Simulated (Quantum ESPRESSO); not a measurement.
# Bands by layer and vacuum level of the (001) face of SrAlSi (slab Sr3Al4Si4), part 2 of 6

Aim: the bands that angle-resolved photoemission would see on the (001) face of SrAlSi (slab Sr3Al4Si4), and the vacuum level.

Quantum ESPRESSO 7.5; DFT, PBEsol, plane waves, ultrasoft GBRV pseudopotentials, scalar-relativistic.

So far. Step 2 (The crystal that the slab is cut from): The run ends at a pressure of -1.45 GPa.

### Step 3. Relaxation

System of this step: Sr3Al4Si4. The cell holds 11 atoms: 4 Al, 4 Si and 3 Sr. Cell: a = 4.250 Å, b = 4.250 Å, c = 28.338 Å, α = 90.0°, β = 90.0°, γ = 120.0°. It derives from SrAlSi. How the cell was made: not stoichiometric; both faces alike. Regions: L1, 2 atoms (1 Al and 1 Si); L2, 1 atom (1 Sr); L3, 2 atoms (1 Si and 1 Al); mid, 1 atom (1 Sr); rest, 5 atoms (2 Al, 2 Si and 1 Sr). Vacuum lies along c.

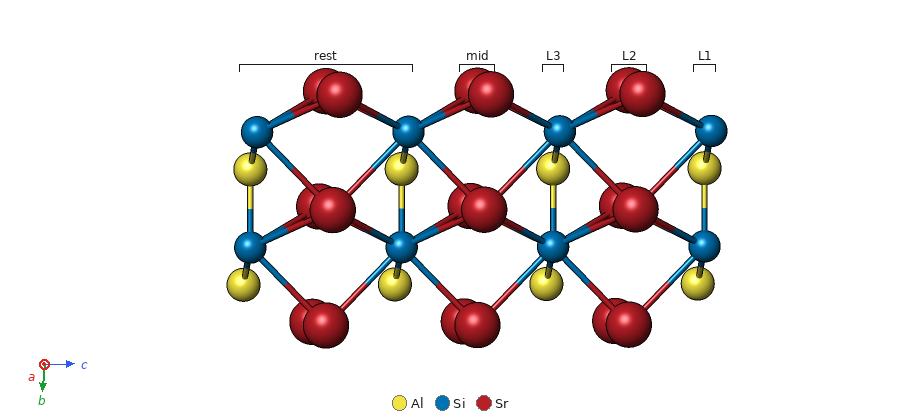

The cell of this step (aluminium yellow, silicon blue, strontium red). Bonds to atoms that aren't drawn are left out. 1×2×1 cells are drawn. Some periodic images of atoms are drawn too.

Levels and vacuum steps follow bond lengths, so the atoms are relaxed first. 5 atoms are held to stand for the bulk.

relax.in

```
&control
  calculation = 'relax'
  prefix = 'pes'
  outdir = './tmp'
  pseudo_dir = './pp'
  tprnfor = .true.
  nstep = 45
  forc_conv_thr = 0.00117
/
&system
  ibrav = 0
  nat = 11
  ntyp = 3
  ecutwfc = 40.0
  ecutrho = 200.0
  occupations = 'smearing'
  nbnd = 39
  smearing = 'fd'
  degauss = 0.00367
/
&electrons
  conv_thr = 1.1e-08
  mixing_beta = 0.3
  electron_maxstep = 120
  mixing_mode = 'local-TF'
/
&ions
/
ATOMIC_SPECIES
Al 26.9815 al_pbesol_v1.uspp.F.UPF
Si 28.0850 si_pbesol_v1.uspp.F.UPF
Sr 87.6200 sr_pbesol_v1.uspp.F.UPF
CELL_PARAMETERS angstrom
 4.249780218 0.000000000 0.000000000
 -2.124890109 3.680417629 0.000000000
 0.000000000 0.000000000 28.338488270
ATOMIC_POSITIONS crystal
Al 0.333333333 0.666666667 0.752986118
Si 0.666666667 0.333333333 0.752986118
Sr 0.000000000 0.000000000 0.668657412
Al 0.333333333 0.666666667 0.584328706 0 0 0
Si 0.666666667 0.333333333 0.584328706 0 0 0
Sr 0.000000000 0.000000000 0.500000000 0 0 0
Al 0.333333333 0.666666667 0.415671294 0 0 0
Si 0.666666667 0.333333333 0.415671294 0 0 0
Sr 0.000000000 0.000000000 0.331342588
Al 0.333333333 0.666666667 0.247013882
Si 0.666666667 0.333333333 0.247013882
K_POINTS automatic
12 12 1 0 0 0
```

The run is started by

```sh
$ OMP_NUM_THREADS=1 mpirun -n 8 pw.x -nk 8 -in relax.in > relax.out
```

The program printed:

```text
[banner, memory and clock lines left out]
Program PWSCF v.7.5 starts

          URL

     Message from routine setup:
     using ibrav=0 with symmetry is DISCOURAGED, use correct ibrav instead

     G-vector sticks info

     bravais-lattice index     =            0
     lattice parameter (alat)  =       8.0309  a.u.
     unit-cell volume          =    2991.1408 (a.u.)^3
     number of atoms/cell      =           11
     number of atomic types    =            3
     number of electrons       =        58.00
     number of Kohn-Sham states=           39
     kinetic-energy cutoff     =      40.0000  Ry
     charge density cutoff     =     200.0000  Ry
     scf convergence threshold =      1.1E-08
     mixing beta               =       0.3000
     number of iterations used =            8  local-TF  mixing
     energy convergence thresh.=      1.0E-04
     force convergence thresh. =      1.2E-03
     Exchange-correlation= SLA  PW   PSX  PSC
                           (   1   4  10   8   0   0   0)
     nstep                     =           45

     celldm(1)=   8.030921  celldm(2)=   0.000000  celldm(3)=   0.000000
     celldm(4)=   0.000000  celldm(5)=   0.000000  celldm(6)=   0.000000

     crystal axes: (cart. coord. in units of alat)
               a(1) = (   1.000000   0.000000   0.000000 )
               a(2) = (  -0.500000   0.866025   0.000000 )
               a(3) = (   0.000000   0.000000   6.668224 )

     reciprocal axes: (cart. coord. in units 2 pi/alat)
               b(1) = (  1.000000  0.577350 -0.000000 )
               b(2) = (  0.000000  1.154701  0.000000 )
               b(3) = (  0.000000 -0.000000  0.149965 )

     PseudoPot. # 1 for Al read from file:
     ./pp/al_pbesol_v1.uspp.F.UPF
     Pseudo is Ultrasoft + core correction, Zval =  3.0
     Generated by new atomic code, or converted to UPF format
     Using radial grid of  893 points,  3 beta functions with:
                l(1) =   0
                l(2) =   1
                l(3) =   2
     Q(r) pseudized with  8 coefficients,  rinner =    0.900   0.900   0.900
                                                       0.900   0.900

     PseudoPot. # 2 for Si read from file:
     ./pp/si_pbesol_v1.uspp.F.UPF
     Pseudo is Ultrasoft + core correction, Zval =  4.0
     Generated by new atomic code, or converted to UPF format
     Using radial grid of  899 points,  6 beta functions with:
                l(1) =   0
                l(2) =   0
                l(3) =   1
                l(4) =   1
                l(5) =   2
                l(6) =   2
     Q(r) pseudized with  8 coefficients,  rinner =    0.900   0.900   0.900
                                                       0.900   0.900

     PseudoPot. # 3 for Sr read from file:
     ./pp/sr_pbesol_v1.uspp.F.UPF
     Pseudo is Ultrasoft + core correction, Zval = 10.0
     Generated by new atomic code, or converted to UPF format
     Using radial grid of  883 points,  6 beta functions with:
                l(1) =   0
                l(2) =   0
                l(3) =   1
                l(4) =   1
                l(5) =   2
                l(6) =   2
     Q(r) pseudized with  6 coefficients,  rinner =    1.400   1.400   1.400
                                                       1.400   1.400

     atomic species   valence    mass     pseudopotential
     Al                3.00    26.98150     Al( 1.00)
     Si                4.00    28.08500     Si( 1.00)
     Sr               10.00    87.62000     Sr( 1.00)

     12 Sym. Ops. (no inversion) found

   Cartesian axes

     site n.     atom                  positions (alat units)
         1        Al     tau(   1) = (  -0.0000000   0.5773503   5.0210804  )
         2        Si     tau(   2) = (   0.5000000   0.2886751   5.0210804  )
         3        Sr     tau(   3) = (   0.0000000   0.0000000   4.4587577  )
         4        Al     tau(   4) = (  -0.0000000   0.5773503   3.8964350  )
         5        Si     tau(   5) = (   0.5000000   0.2886751   3.8964350  )
         6        Sr     tau(   6) = (   0.0000000   0.0000000   3.3341122  )
         7        Al     tau(   7) = (  -0.0000000   0.5773503   2.7717895  )
         8        Si     tau(   8) = (   0.5000000   0.2886751   2.7717895  )
         9        Sr     tau(   9) = (   0.0000000   0.0000000   2.2094667  )
        10        Al     tau(  10) = (  -0.0000000   0.5773503   1.6471440  )
        11        Si     tau(  11) = (   0.5000000   0.2886751   1.6471440  )

     number of k points=    19  Fermi-Dirac smearing, width (Ry)=  0.0037
                       cart. coord. in units 2pi/alat
        k(    1) = (   0.0000000   0.0000000   0.0000000), wk =   0.0138889
        k(    2) = (   0.0000000   0.0962250   0.0000000), wk =   0.0833333
        k(    3) = (   0.0000000   0.1924501   0.0000000), wk =   0.0833333
        k(    4) = (   0.0000000   0.2886751   0.0000000), wk =   0.0833333
        k(    5) = (   0.0000000   0.3849002   0.0000000), wk =   0.0833333
        k(    6) = (   0.0000000   0.4811252   0.0000000), wk =   0.0833333
        k(    7) = (   0.0000000  -0.5773503   0.0000000), wk =   0.0416667
        k(    8) = (   0.0833333   0.1443376   0.0000000), wk =   0.0833333
        k(    9) = (   0.0833333   0.2405626   0.0000000), wk =   0.1666667
        k(   10) = (   0.0833333   0.3367877   0.0000000), wk =   0.1666667
        k(   11) = (   0.0833333   0.4330127   0.0000000), wk =   0.1666667
        k(   12) = (   0.0833333   0.5292377   0.0000000), wk =   0.1666667
        k(   13) = (   0.1666667   0.2886751   0.0000000), wk =   0.0833333
        k(   14) = (   0.1666667   0.3849002   0.0000000), wk =   0.1666667
        k(   15) = (   0.1666667   0.4811252   0.0000000), wk =   0.1666667
        k(   16) = (   0.1666667   0.5773503   0.0000000), wk =   0.0833333
        k(   17) = (   0.2500000   0.4330127   0.0000000), wk =   0.0833333
        k(   18) = (   0.2500000   0.5292377   0.0000000), wk =   0.1666667
        k(   19) = (   0.3333333   0.5773503   0.0000000), wk =   0.0277778

     Dense  grid:   142585 G-vectors     FFT dimensions: (  40,  40, 243)

     Smooth grid:   102059 G-vectors     FFT dimensions: (  36,  36, 216)

     Initial potential from superposition of free atoms

     starting charge      57.8957, renormalised to      58.0000

     negative rho (up, down):  1.977E-01 0.000E+00
     Starting wfcs are   71 randomized atomic wfcs

     per-process dynamical memory:   134.3 Mb

     Self-consistent Calculation

     iteration #  1     ecut=    40.00 Ry     beta= 0.30
     Davidson diagonalization with overlap
[...]
Al               0.3333333330        0.6666666670        0.2451489218
Si               0.6666666670        0.3333333330        0.2503791957

     XML data file
     NEW-OLD atomic charge density approx. for the potential

[...]
per-process dynamical memory:   198.1 Mb

     Self-consistent Calculation

[...]
End of self-consistent calculation

[...]
k = 0.0000-0.5774 0.0000 ( 12802 PWs)   bands (ev):

[...]
[... cut ...]
 -14.9299 -14.9299  -5.8823  -5.8628  -5.1871  -5.1870
[...]
k = 0.0000-0.5774 0.0000 ( 12802 PWs)   bands (ev):

[...]
the Fermi energy is     2.2480 ev

!    total energy              =    -275.22926650 Ry
[...]
smearing contrib. (-TS)   =      -0.00197084 Ry
     internal energy E=F+TS    =    -275.22729566 Ry

     The total energy is F=E-TS. E is the sum of the following terms:
     one-electron contribution =   -1263.98296660 Ry
     hartree contribution      =     641.92514945 Ry
     xc contribution           =     -88.06335707 Ry
     ewald contribution        =     434.89387856 Ry

     convergence has been achieved in  12 iterations

[...]
Forces acting on atoms (cartesian axes, Ry/au):

[...]
atom    4 type  1   force =     0.00000000   -0.00000000   -0.00040025
     atom    5 type  2   force =     0.00000000   -0.00000000   -0.00205650
     atom    6 type  3   force =     0.00000000    0.00000000    0.00000000
     atom    7 type  1   force =    -0.00000000    0.00000000    0.00040025
     atom    8 type  2   force =    -0.00000000    0.00000000    0.00205650
     atom    9 type  3   force =     0.00000000    0.00000000    0.00427639
     atom   10 type  1   force =    -0.00000000   -0.00000000   -0.00418988
     atom   11 type  2   force =     0.00000000    0.00000000    0.00338936

     Total force =     0.009729     Total SCF correction =     0.000027
     Energy error            =      1.8E-03 Ry
     Gradient error          =      4.3E-03 Ry/Bohr

     number of scf cycles    =   7
     number of bfgs steps    =   6

     energy             old  =    -275.2274335919 Ry
     energy             new  =    -275.2292665018 Ry

     CASE: energy            _new < energy            _old

     new trust radius        =       0.0443122112 bohr
     new conv_thr            =       0.0000000004 Ry

ATOMIC_POSITIONS (crystal)
Al               0.3333333330        0.6666666670        0.7565002808
Si               0.6666666670        0.3333333330        0.7469074971
Sr               0.0000000000        0.0000000000        0.6714536319
Al               0.3333333330        0.6666666670        0.5843287060    0   0   0
Si               0.6666666670        0.3333333330        0.5843287060    0   0   0
Sr               0.0000000000        0.0000000000        0.5000000000    0   0   0
Al               0.3333333330        0.6666666670        0.4156712940    0   0   0
Si               0.6666666670        0.3333333330        0.4156712940    0   0   0
Sr               0.0000000000       -0.0000000000        0.3285463681
Al               0.3333333330        0.6666666670        0.2434997192
Si               0.6666666670        0.3333333330        0.2530925029

     XML data file
     NEW-OLD atomic charge density approx. for the potential

[...]
per-process dynamical memory:   198.1 Mb

     Self-consistent Calculation

[...]
total energy              =    -275.22950680 Ry
     estimated scf accuracy    <       0.00000183 Ry

     iteration #  6     ecut=    40.00 Ry     beta= 0.30
     Davidson diagonalization with overlap
     ethr =  3.15E-09,  avg # of iterations =  2.9

     negative rho (up, down):  2.012E-01 0.000E+00

     total energy              =    -275.22950690 Ry
     estimated scf accuracy    <       0.00000127 Ry

     iteration #  7     ecut=    40.00 Ry     beta= 0.30
     Davidson diagonalization with overlap
     ethr =  2.18E-09,  avg # of iterations =  2.0

     negative rho (up, down):  2.013E-01 0.000E+00

     total energy              =    -275.22950700 Ry
     estimated scf accuracy    <       0.00000012 Ry

     iteration #  8     ecut=    40.00 Ry     beta= 0.30
     Davidson diagonalization with overlap
     ethr =  2.03E-10,  avg # of iterations =  2.6

     negative rho (up, down):  2.013E-01 0.000E+00

     total energy              =    -275.22950695 Ry
     estimated scf accuracy    <       0.00000009 Ry

     iteration #  9     ecut=    40.00 Ry     beta= 0.30
     Davidson diagonalization with overlap
     ethr =  1.47E-10,  avg # of iterations =  2.0

     negative rho (up, down):  2.013E-01 0.000E+00

     total energy              =    -275.22950695 Ry
     estimated scf accuracy    <       0.00000001 Ry

     iteration # 10     ecut=    40.00 Ry     beta= 0.30
     Davidson diagonalization with overlap
     ethr =  1.87E-11,  avg # of iterations =  2.4

     negative rho (up, down):  2.013E-01 0.000E+00

     total energy              =    -275.22950694 Ry
     estimated scf accuracy    <          4.7E-09 Ry

     iteration # 11     ecut=    40.00 Ry     beta= 0.30
     Davidson diagonalization with overlap
     ethr =  8.13E-12,  avg # of iterations =  2.0

     negative rho (up, down):  2.013E-01 0.000E+00

     total energy              =    -275.22950693 Ry
     estimated scf accuracy    <          3.2E-09 Ry

     iteration # 12     ecut=    40.00 Ry     beta= 0.30
     Davidson diagonalization with overlap
     ethr =  5.48E-12,  avg # of iterations =  2.0

     negative rho (up, down):  2.013E-01 0.000E+00

     total energy              =    -275.22950693 Ry
     estimated scf accuracy    <          8.3E-10 Ry

     iteration # 13     ecut=    40.00 Ry     beta= 0.30
     Davidson diagonalization with overlap
     ethr =  1.44E-12,  avg # of iterations =  2.3

     negative rho (up, down):  2.013E-01 0.000E+00

     End of self-consistent calculation

[...]
k = 0.0000-0.5774 0.0000 ( 12802 PWs)   bands (ev):

[...]
3.1310   3.5229   3.5981   3.9623   5.5299   5.6818   5.9334

          k = 0.0833 0.1443 0.0000 ( 12692 PWs)   bands (ev):

[...]
4.0997   4.2642   4.2713   4.5481   4.6316   4.7369   4.9340

          k = 0.0833 0.2406 0.0000 ( 12752 PWs)   bands (ev):

[...]
4.0336   4.1866   4.3839   4.6657   4.8430   5.0812   5.1348

          k = 0.0833 0.3368 0.0000 ( 12778 PWs)   bands (ev):

[...]
4.1767   4.1996   4.2652   4.4352   4.6842   5.1721   5.5253

          k = 0.0833 0.4330 0.0000 ( 12794 PWs)   bands (ev):

[...]
3.7901   4.0325   4.0329   4.1476   4.8435   5.5252   5.9219

          k = 0.0833 0.5292 0.0000 ( 12784 PWs)   bands (ev):

[...]
3.4073   3.7416   3.8793   3.9894   5.4365   5.7118   5.8892

          k = 0.1667 0.2887 0.0000 ( 12782 PWs)   bands (ev):

[...]
-1.8570  -1.7648  -1.1669  -1.1643  -0.6610  -0.2794  -0.1998   0.0661
     0.5288   0.5291   0.9109   1.1225   2.6945   3.1965   3.2834   3.9943
     4.0713   4.4554   4.7771   4.7996   4.8194   5.2431   5.2565

          k = 0.1667 0.3849 0.0000 ( 12801 PWs)   bands (ev):

   -32.9883 -32.8768 -32.8768 -15.1314 -15.1132 -15.0210 -15.0146 -15.0146
   -15.0066 -15.0039 -14.9198 -14.9197  -6.1168  -6.0347  -5.4053  -5.4049
    -2.5884  -2.5100  -1.9002  -1.8991  -0.6815  -0.5928  -0.2028   0.0906
     0.1961   0.4055   1.2232   1.3262   2.1933   2.7061   3.2707   3.9628
     4.0241   4.2566   4.8166   4.8202   4.8733   5.4077   5.5579

          k = 0.1667 0.4811 0.0000 ( 12799 PWs)   bands (ev):

   -32.9865 -32.8750 -32.8750 -15.1365 -15.1230 -15.0374 -15.0372 -15.0354
   -14.9995 -14.9970 -14.9344 -14.9343  -5.7051  -5.6948  -5.0358  -5.0358
```

Run time: 9.3 min. Hardware: 8 MPI ranks of Arm Neoverse V2, shared host; 74 min of CPU time.

The steps of the relaxation:

| step | energy less that of the first step (eV) | largest force (eV/Å) |
| --- | --- | --- |
| 1 | 0.0000 | 0.4663 |
| 2 | -0.0142 | 0.4458 |
| 3 | -0.0290 | 0.4228 |
| 4 | -0.0492 | 0.3877 |
| 5 | -0.0757 | 0.3325 |
| 6 | -0.1065 | 0.2424 |
| 7 | -0.1314 | 0.1100 |
| 8 | -0.1347 | 0.1532 |
| 9 | -0.1359 | 0.1407 |
| 10 | -0.1372 | 0.1214 |
| 11 | -0.1386 | 0.0920 |
| 12 | -0.1400 | 0.0633 |
| 13 | -0.1404 | 0.0699 |

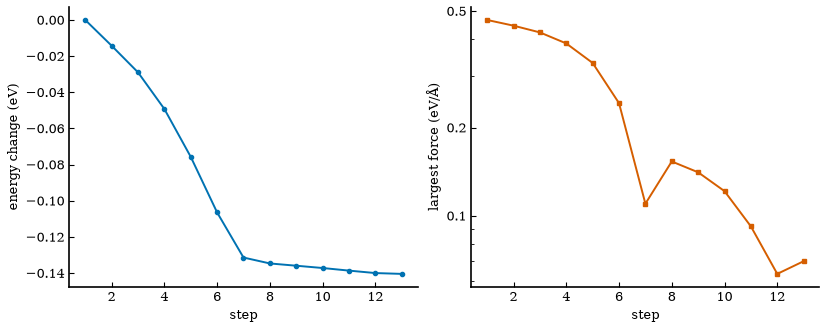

Energy and largest force along the relaxation.

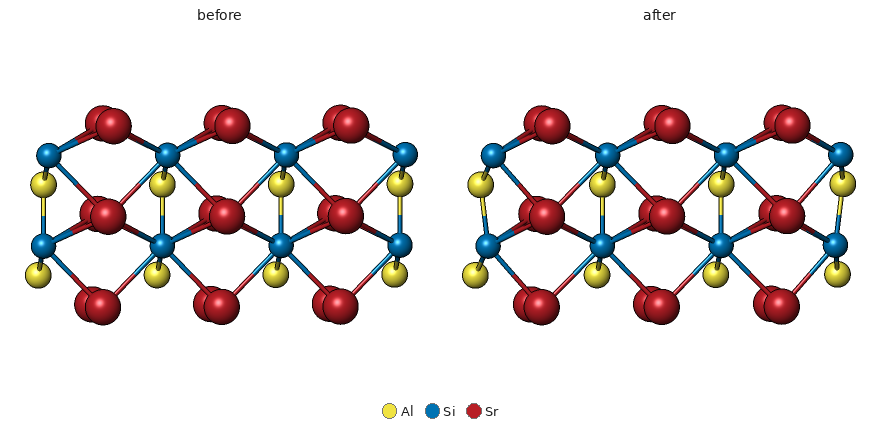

Before and after, at one scale. Bonds to atoms that aren't drawn are left out.

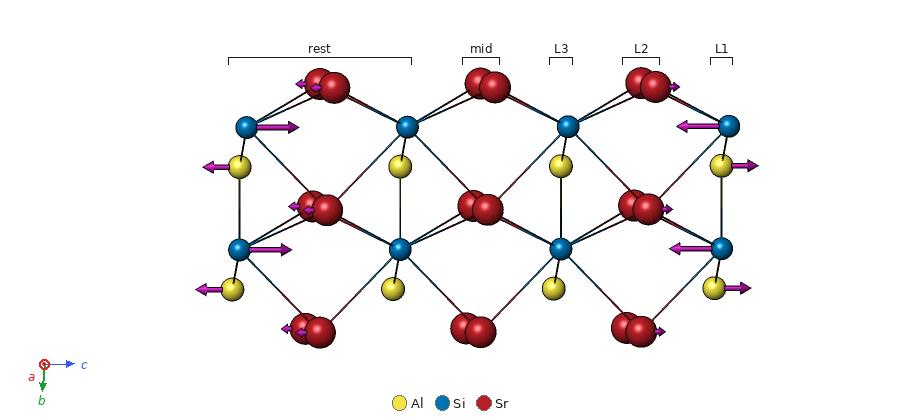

Displacements in the relaxation, exaggerated; the longest in the cell stands for 0.18 Å. Bonds to atoms that aren't drawn are left out. 1×2×1 cells are drawn. Some periodic images of atoms are drawn too.

The atoms that moved most (Å):

| atom | dx | dy | dz | length |
| --- | --- | --- | --- | --- |
| Si2 | 0.000 | 0.000 | -0.183 | 0.183 |
| Si11 | 0.000 | 0.000 | 0.183 | 0.183 |
| Al10 | 0.000 | 0.000 | -0.116 | 0.116 |
| Al1 | 0.000 | 0.000 | 0.116 | 0.116 |
| Sr3 | 0.000 | 0.000 | 0.049 | 0.049 |
| Sr9 | 0.000 | 0.000 | -0.049 | 0.049 |

Final coordinates:

```cif
data_structure
_symmetry_space_group_name_H-M 'P 1'
_symmetry_Int_Tables_number 1
_cell_length_a 4.2498
_cell_length_b 4.2498
_cell_length_c 28.3385
_cell_angle_alpha 90.000
_cell_angle_beta 90.000
_cell_angle_gamma 120.000
_cell_volume 443.24
loop_
_atom_site_label
_atom_site_type_symbol
_atom_site_fract_x
_atom_site_fract_y
_atom_site_fract_z
_atom_site_occupancy
Al1 Al 0.33333 0.66667 0.75708 1
Si2 Si 0.66667 0.33333 0.74653 1
Sr3 Sr 0.00000 0.00000 0.67040 1
Al4 Al 0.33333 0.66667 0.58433 1
Si5 Si 0.66667 0.33333 0.58433 1
Sr6 Sr 0.00000 0.00000 0.50000 1
Al7 Al 0.33333 0.66667 0.41567 1
Si8 Si 0.66667 0.33333 0.41567 1
Sr9 Sr 0.00000 0.00000 0.32960 1
Al10 Al 0.33333 0.66667 0.24292 1
Si11 Si 0.66667 0.33333 0.25347 1
```

This step gave:

* free energy: -3744.6940 eV
* Fermi energy: 2.267 eV

The relaxation ends 13 meV an atom lower, with a reported largest force of 0.070 eV/Å.

(Continued in part 3 of 6.)

[Logs are printed without paths, hosts, clocks, repeated set-up lines and the standing remarks that a program may print on its own settings, such as how far it seeks lower states.]

[Hosts, paths, dates, database ids (printed as entryN), source tags and the programs' standing remarks are cut or masked in the printed files.]

[Maps of the electrostatic potential energy from the unnamed code leave out the sawtooth potential of an applied field or a dipole correction, so their vacuum need not be flat; work functions include it.]
